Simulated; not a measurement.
# Co3W: convergence and cost, part 2 of 2

Aim, for Co3W: test the occupation rule and width.

DFT PBEsol, scalar-relativistic, plane waves, PAW.

## Step 10: Occupation rule and width: Methfessel–Paxton 0.02 eV

Contents of input.yaml:

```yaml
crystal:
  lattice:
    - [3.5668730067, 0.0, 0.0]
    - [0.0, 3.5668730067, 0.0]
    - [0.0, 0.0, 3.5668730067]
  atoms:
    - { symbol: Co, position: [0.5, 0.5, 0.0], spin: -0.27 }
    - { symbol: Co, position: [0.5, 0.0, 0.5], spin: -0.27 }
    - { symbol: Co, position: [0.0, 0.5, 0.5], spin: -0.27 }
    - { symbol: W, position: [0.0, 0.0, 0.0] }
basis:
  ecutwfc: 420
kpoints:
  mp_grid: { grid: [12, 12, 12] }
hamiltonian:
  xc: pbesol
scf:
  occupations: { method: methfessel_paxton, width: 0.02 }
output:
  forces: true
  stress: true
  eigenvalues: true
  populations: true
magnetization:
  spin_polarized: true
```

Launch:

```
$ dft run input.yaml --threads 1 --pin off --max-ram 2560MiB --backend cpu --events-out ev --progress --plain --runs-dir out
```

What it wrote (excerpt; [...] marks lines left out):

```text
Warning: RAYON_NUM_THREADS=1 ignored (pool sized by the plan → 1); use --threads N
[...]
Pseudopotentials: kind: paw
Pseudopotential: Co, paw, valence charge 17, recommended cutoff 420 eV (normal), Co.paw
Pseudopotential: W, paw, valence charge 14, recommended cutoff 420 eV (normal), W.paw
Functional definition: PBEsol
[...]
Crystal: 4 atoms, lattice volume = 45.380 Å³
Basis set: ecut = 420 eV, 895 PW (Γ), exchange–correlation on 48×48×48 points (8 copies of the dense FFT grid, shifted against one another)
Bands: 40, of which v1, the nominal top of the filled ones, is band 33 counted from 1 (32 counted from 0)
Symmetry: 48 space group operations
Space group: Pm-3m (ITA 221), of the structure as read, at distance tolerance 3.6e-5 Å
Magnetic group: BNS 221.92 (UNI 1594), of the structure as read, at distance tolerance 3.6e-5 Å
k-points: 84 of 1728
[...]
Starting moments: Σ|m| = 0.81 μB on 3 of 4 sites
[...]
Free energy (F): -25535.919523 eV
[...]
E sigma→0 (E₀):  -25535.919539 eV
Entropy (-TS):   0.000062 eV (0.016 meV/atom)
Fermi energy:    21.354131 eV
[...]
--- Forces (eV/Å), atoms counted from 1 ---
  atom   1  Co     0.00000000    -0.00000000    -0.00000000
  atom   2  Co     0.00000000    -0.00000000    -0.00000000
  atom   3  Co     0.00000000    -0.00000000    -0.00000000
  atom   4  W     -0.00000000     0.00000000     0.00000000
[...]
--- Stress (GPa, compression-positive) ---
       -4.025748      -0.000000       0.000000
       -0.000000      -4.025748       0.000000
        0.000000       0.000000      -4.025748
  P = ⅓ Tr σ = -4.0257 GPa (-40.257 kbar)
--- Band table (eV; the first three rows and the last of 168) ---
[...]
--- Löwdin populations: 4 sites ---
  site symbol       q [e]    m [muB]
     0     Co     16.7629    -0.2800
     1     Co     16.7629    -0.2800
     2     Co     16.7629    -0.2800
     3      W     13.9468     0.1268
  spilling = 0.011764 (of n_electrons = 65.000000)
```

It took 46 s on 1 thread of Intel Xeon Platinum 8259CL at 2.50GHz (Skylake/Cascade Lake), shared host; peak memory 0.6 GiB.

Result: -6383.9799 eV/atom at zero smearing, pressure -4.03 GPa and no gap on the mesh. Site moments in spheres: Co -0.28 (×3), W +0.08 μB; cell moment -0.68 μB. The log warns that the state wasn't tested for a lower one.

## Step 11: Occupation rule and width set to Methfessel–Paxton 0.05 eV

Changes to input.yaml since step 10:

```diff
@@ -17,3 +17,3 @@
 scf:
-  occupations: { method: methfessel_paxton, width: 0.02 }
+  occupations: { method: methfessel_paxton, width: 0.05 }
 output:
```

Launch:

```
$ dft run input.yaml --threads 1 --pin off --max-ram 2560MiB --backend cpu --events-out ev --progress --plain --runs-dir out
```

What it wrote (excerpt; [...] marks lines left out):

```text
Warning: RAYON_NUM_THREADS=1 ignored (pool sized by the plan → 1); use --threads N
[...]
[... 4 set-up lines as earlier in the session ...]
[...]
Crystal: 4 atoms, lattice volume = 45.380 Å³
Basis set: ecut = 420 eV, 895 PW (Γ), exchange–correlation on 48×48×48 points (8 copies of the dense FFT grid, shifted against one another)
Bands: 40, of which v1, the nominal top of the filled ones, is band 33 counted from 1 (32 counted from 0)
[... 2 set-up lines as earlier in the session ...]
Magnetic group: BNS 221.92 (UNI 1594), of the structure as read, at distance tolerance 3.6e-5 Å
k-points: 84 of 1728
[...]
Starting moments: Σ|m| = 0.81 μB on 3 of 4 sites
[...]
Free energy (F): -25535.919550 eV
[...]
E sigma→0 (E₀):  -25535.919529 eV
Entropy (-TS):   -0.000082 eV (-0.020 meV/atom)
Fermi energy:    21.351938 eV
[...]
--- Forces (eV/Å), atoms counted from 1 ---
  atom   1  Co     0.00000000    -0.00000000     0.00000000
  atom   2  Co     0.00000000    -0.00000000     0.00000000
  atom   3  Co     0.00000000    -0.00000000     0.00000000
  atom   4  W     -0.00000000    -0.00000000    -0.00000000
[...]
--- Stress (GPa, compression-positive) ---
       -4.009856      -0.000000      -0.000000
       -0.000000      -4.009856       0.000000
        0.000000       0.000000      -4.009856
  P = ⅓ Tr σ = -4.0099 GPa (-40.099 kbar)
--- Band table (eV; the first three rows and the last of 168) ---
[...]
--- Löwdin populations: 4 sites ---
  site symbol       q [e]    m [muB]
     0     Co     16.7627    -0.2848
     1     Co     16.7627    -0.2848
     2     Co     16.7627    -0.2848
     3      W     13.9472     0.1305
  spilling = 0.011766 (of n_electrons = 65.000000)
```

Run time: 50 s. Hardware: 1 thread of Intel Xeon Platinum 8259CL at 2.50GHz (Skylake/Cascade Lake), shared host; peak memory 0.57 GiB.

Read-out: -6383.9799 eV/atom at zero smearing, pressure -4.01 GPa and no gap on the mesh. Site moments in spheres: Co -0.28 (×3), W +0.08 μB; cell moment -0.69 μB. The log warns that the state wasn't tested for a lower one.

## Step 12: Occupation rule and width set to Methfessel–Paxton 0.3 eV

Changes to input.yaml since step 11:

```diff
@@ -17,3 +17,3 @@
 scf:
-  occupations: { method: methfessel_paxton, width: 0.05 }
+  occupations: { method: methfessel_paxton, width: 0.3 }
 output:
```

Launch:

```
$ dft run input.yaml --threads 1 --pin off --max-ram 2560MiB --backend cpu --events-out ev --progress --plain --runs-dir out
```

What it wrote (excerpt; [...] marks lines left out):

```text
Warning: RAYON_NUM_THREADS=1 ignored (pool sized by the plan → 1); use --threads N
[...]
[... 4 set-up lines as earlier in the session ...]
[...]
Crystal: 4 atoms, lattice volume = 45.380 Å³
Basis set: ecut = 420 eV, 895 PW (Γ), exchange–correlation on 48×48×48 points (8 copies of the dense FFT grid, shifted against one another)
Bands: 40, of which v1, the nominal top of the filled ones, is band 33 counted from 1 (32 counted from 0)
[... 2 set-up lines as earlier in the session ...]
Magnetic group: BNS 221.92 (UNI 1594), of the structure as read, at distance tolerance 3.6e-5 Å
k-points: 84 of 1728
[...]
Starting moments: Σ|m| = 0.81 μB on 3 of 4 sites
[...]
WARN: the starting moments were not kept: the SCF closed with an absolute magnetisation of 1.3e-4 μB, where they sum to 0.81 μB in size (3 sites). That is at most 0.1 of that sum. Measured as dr2_m measures the in/out step, that magnetisation stands 1.2e-8 eV from none, at or under the [...]
Per-site moments (μB) at R_I (Å): [(-3.748479056759791e-5, 1.0403910374008882), (-3.748479056736487e-5, 1.0403910374008882), (-3.7484790567576934e-5, 1.0403910374008882), (1.1983548839062656e-5, 1.0403910374008882)]
Free energy (F): -25535.920331 eV
[...]
E sigma→0 (E₀):  -25535.917702 eV
Entropy (-TS):   -0.010520 eV (-2.630 meV/atom)
Fermi energy:    21.353628 eV
[...]
--- Forces (eV/Å), atoms counted from 1 ---
  atom   1  Co     0.00000000    -0.00000000     0.00000000
  atom   2  Co     0.00000000    -0.00000000    -0.00000000
  atom   3  Co     0.00000000     0.00000000    -0.00000000
  atom   4  W     -0.00000000    -0.00000000    -0.00000000
[...]
--- Stress (GPa, compression-positive) ---
       -4.394677      -0.000000      -0.000000
       -0.000000      -4.394677       0.000000
        0.000000       0.000000      -4.394677
  P = ⅓ Tr σ = -4.3947 GPa (-43.947 kbar)
--- Band table (eV; the first three rows and the last of 168) ---
[...]
--- Löwdin populations: 4 sites ---
  site symbol       q [e]    m [muB]
     0     Co     16.7629    -0.0000
     1     Co     16.7629    -0.0000
     2     Co     16.7629    -0.0000
     3      W     13.9467     0.0000
  spilling = 0.011764 (of n_electrons = 65.000000)
```

Wall time 58 s (1 thread of Intel Xeon Platinum 8259CL at 2.50GHz (Skylake/Cascade Lake), shared host); peak memory 0.57 GiB.

This run gives -6383.9794 eV/atom at zero smearing, pressure -4.39 GPa and no gap on the mesh. The log warns that the starting moments were lost; that the state wasn't tested for a lower one.

## Step 13: Occupation rule and width: cold 0.3 eV

Changes to input.yaml since step 12:

```diff
@@ -17,3 +17,3 @@
 scf:
-  occupations: { method: methfessel_paxton, width: 0.3 }
+  occupations: { method: cold, width: 0.3 }
 output:
```

Launch:

```
$ dft run input.yaml --threads 1 --pin off --max-ram 2560MiB --backend cpu --events-out ev --progress --plain --runs-dir out
```

What it wrote (excerpt; [...] marks lines left out):

```text
Warning: RAYON_NUM_THREADS=1 ignored (pool sized by the plan → 1); use --threads N
[...]
[... 4 set-up lines as earlier in the session ...]
[...]
Crystal: 4 atoms, lattice volume = 45.380 Å³
Basis set: ecut = 420 eV, 895 PW (Γ), exchange–correlation on 48×48×48 points (8 copies of the dense FFT grid, shifted against one another)
Bands: 40, of which v1, the nominal top of the filled ones, is band 33 counted from 1 (32 counted from 0)
[... 2 set-up lines as earlier in the session ...]
Magnetic group: BNS 221.92 (UNI 1594), of the structure as read, at distance tolerance 3.6e-5 Å
k-points: 84 of 1728
[...]
Starting moments: Σ|m| = 0.81 μB on 3 of 4 sites
[...]
WARN: the starting moments were not kept: the SCF closed with an absolute magnetisation of 3.6e-5 μB, where they sum to 0.81 μB in size (3 sites). That is at most 0.1 of that sum. Measured as dr2_m measures the in/out step, that magnetisation stands 8.2e-10 eV from none, at or under the [...]
Per-site moments (μB) at R_I (Å): [(-9.58194360716626e-6, 1.0403910374008882), (-9.581943606773966e-6, 1.0403910374008882), (-9.581943607218768e-6, 1.0403910374008882), (3.3059438817252154e-6, 1.0403910374008882)]
Free energy (F): -25535.914693 eV
[...]
E sigma→0 (E₀):  -25535.921210 eV
Entropy (-TS):   0.019550 eV (4.888 meV/atom)
Fermi energy:    21.352752 eV
[...]
--- Forces (eV/Å), atoms counted from 1 ---
  atom   1  Co     0.00000000    -0.00000000    -0.00000000
  atom   2  Co     0.00000000    -0.00000000    -0.00000000
  atom   3  Co     0.00000000    -0.00000000    -0.00000000
  atom   4  W     -0.00000000     0.00000000     0.00000000
[...]
--- Stress (GPa, compression-positive) ---
       -4.536715      -0.000000       0.000000
       -0.000000      -4.536715       0.000000
       -0.000000       0.000000      -4.536715
  P = ⅓ Tr σ = -4.5367 GPa (-45.367 kbar)
--- Band table (eV; the first three rows and the last of 168) ---
[...]
--- Löwdin populations: 4 sites ---
  site symbol       q [e]    m [muB]
     0     Co     16.7626    -0.0000
     1     Co     16.7626    -0.0000
     2     Co     16.7626    -0.0000
     3      W     13.9470     0.0000
  spilling = 0.011773 (of n_electrons = 65.000000)
```

Wall time 52 s (1 thread of Intel Xeon Platinum 8259CL at 2.50GHz (Skylake/Cascade Lake), shared host); peak memory 0.6 GiB.

Result: -6383.9803 eV/atom at zero smearing, pressure -4.54 GPa and no gap on the mesh. The log warns that the starting moments were lost; that the state wasn't tested for a lower one.

## Step 14: Occupation rule and width set to tetrahedron

Changes to input.yaml since step 13:

```diff
@@ -17,3 +17,3 @@
 scf:
-  occupations: { method: cold, width: 0.3 }
+  occupations: { method: tetrahedron }
 output:
```

Launch:

```
$ dft run input.yaml --threads 1 --pin off --max-ram 2560MiB --backend cpu --events-out ev --progress --plain --runs-dir out
```

What it wrote (excerpt; [...] marks lines left out):

```text
Warning: output.forces, output.stress, relax.cell or npt_langevin: where a Kohn–Sham band that disperses or a degenerate level is filled in part under the method tetrahedron, the forces or the stress that this run publishes need not agree with its energy (scf.occupations.method in the [...]
Warning: RAYON_NUM_THREADS=1 ignored (pool sized by the plan → 1); use --threads N
[...]
[... 4 set-up lines as earlier in the session ...]
[...]
Crystal: 4 atoms, lattice volume = 45.380 Å³
Basis set: ecut = 420 eV, 895 PW (Γ), exchange–correlation on 48×48×48 points (8 copies of the dense FFT grid, shifted against one another)
Bands: 40, of which v1, the nominal top of the filled ones, is band 33 counted from 1 (32 counted from 0)
[... 2 set-up lines as earlier in the session ...]
[...]
Per-site moments (μB) at R_I (Å): [(-0.3096720844383004, 1.0403910374008882), (-0.30967208443830024, 1.0403910374008882), (-0.30967208443830047, 1.0403910374008882), (0.09077059093901453, 1.0403910374008882)]
Free energy (F): -25535.920061 eV
[...]
E sigma→0 (E₀):  -25535.920061 eV
Entropy (-TS):   -0.000122 eV (-0.031 meV/atom)
Fermi energy:    21.350391 eV
[...]
--- Forces (eV/Å), atoms counted from 1 ---
  atom   1  Co     0.00000000    -0.00000000     0.00000000
  atom   2  Co     0.00000000    -0.00000000    -0.00000000
  atom   3  Co     0.00000000    -0.00000000    -0.00000000
  atom   4  W     -0.00000000     0.00000000    -0.00000000
[...]
--- Stress (GPa, compression-positive) ---
       -3.911387      -0.000000      -0.000000
       -0.000000      -3.911387       0.000000
        0.000000       0.000000      -3.911387
  P = ⅓ Tr σ = -3.9114 GPa (-39.114 kbar)
--- Band table (eV; the first three rows and the last of 168) ---
[...]
--- Löwdin populations: 4 sites ---
  site symbol       q [e]    m [muB]
     0     Co     16.7626    -0.3112
     1     Co     16.7626    -0.3112
     2     Co     16.7626    -0.3112
     3      W     13.9454     0.1440
  spilling = 0.011796 (of n_electrons = 65.000000)
```

Wall time 50 s (1 thread of Intel Xeon Platinum 8259CL at 2.50GHz (Skylake/Cascade Lake), shared host); peak memory 0.59 GiB.

Read-out: -6383.9800 eV/atom at zero smearing, pressure -3.91 GPa and no gap on the mesh. Site moments in spheres: Co -0.31 (×3), W +0.09 μB; cell moment -0.75 μB. The log warns that the state wasn't tested for a lower one; that forces and stress under tetrahedra may miss the energy's slope.

## Step 15: Summary: the occupation rule and width

ΔE: energy per atom at zero smearing, less that of the base run (12×12×12 mesh through Γ, Gaussian smearing of 0.1 eV). Pressure is positive in compression.

| rule, width (eV) | ΔE (meV/atom) | ΔF, free energy (meV/atom) | pressure (GPa) | cell moment (μB) | SCF cycles | CPU time |
| --- | --- | --- | --- | --- | --- | --- |
| Gaussian 0.1 | 0.00 | 0.00 | -4.07 | -0.60 | 12 | 34 s |
| Gaussian 0.2 | 0.90 | -6.49 | -4.23 | 0.00 | 37 | 80 s |
| Gaussian 0.5 | 1.34 | -50.6 | -3.31 | 0.00 | 13 | 34 s |
| Fermi–Dirac 0.02 | -0.09 | 1.29 | -4.02 | -0.67 | 12 | 36 s |
| Fermi–Dirac 0.05 | 0.17 | -1.23 | -4.11 | -0.53 | 13 | 40 s |
| Fermi–Dirac 0.1 | 0.45 | -12.0 | -4.13 | 0.00 | 36 | 85 s |
| Fermi–Dirac 0.3 | 15.9 | -136 | -1.01 | 0.00 | 12 | 44 s |
| Fermi–Dirac 0.5 | 44.2 | -430 | 5.93 | 0.00 | 11 | 42 s |
| Methfessel–Paxton 0.02 | -0.09 | 1.74 | -4.03 | -0.68 | 15 | 46 s |
| Methfessel–Paxton 0.05 | -0.09 | 1.73 | -4.01 | -0.69 | 15 | 49 s |
| Methfessel–Paxton 0.3 | 0.37 | 1.53 | -4.39 | 0.00 | 21 | 58 s |
| cold 0.3 | -0.51 | 2.94 | -4.54 | 0.00 | 20 | 52 s |
| tetrahedron | -0.22 | 1.60 | -3.91 | -0.75 | 21 | 49 s |

Times: CPU seconds on a shared machine, a rough guide.

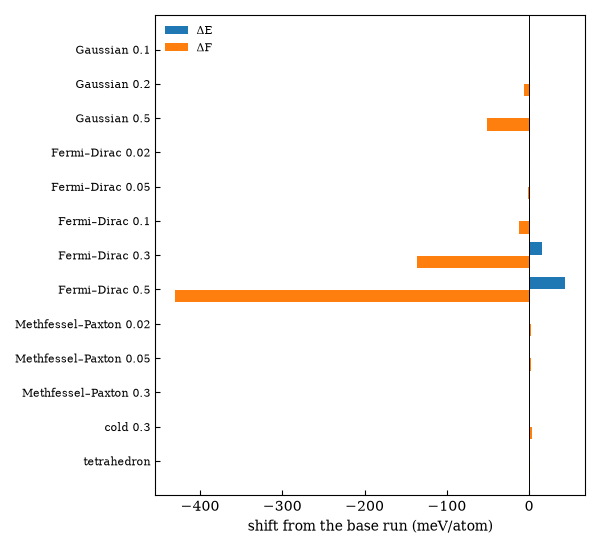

Shifts from the base run, which is one choice among these and no converged limit.

## Step 16: What came out

What follows sums up all 2 parts.

```
                                       quantity                             value
largest energy shift, occupation rule and width  44.2 meV/atom at Fermi–Dirac 0.5
```

What this shows: The free energy moves by up to 430 meV/atom (Fermi–Dirac 0.5), the energy extrapolated to zero width by up to 44.2. For the widths that shift F most, the extrapolation takes out most of the shift. In a metal, forces and stress under tetrahedra need not match the slope of their energy. The cell's moment varies from 0.00 to 0.75 μB over the series. The runs treat W without spin-orbit coupling.
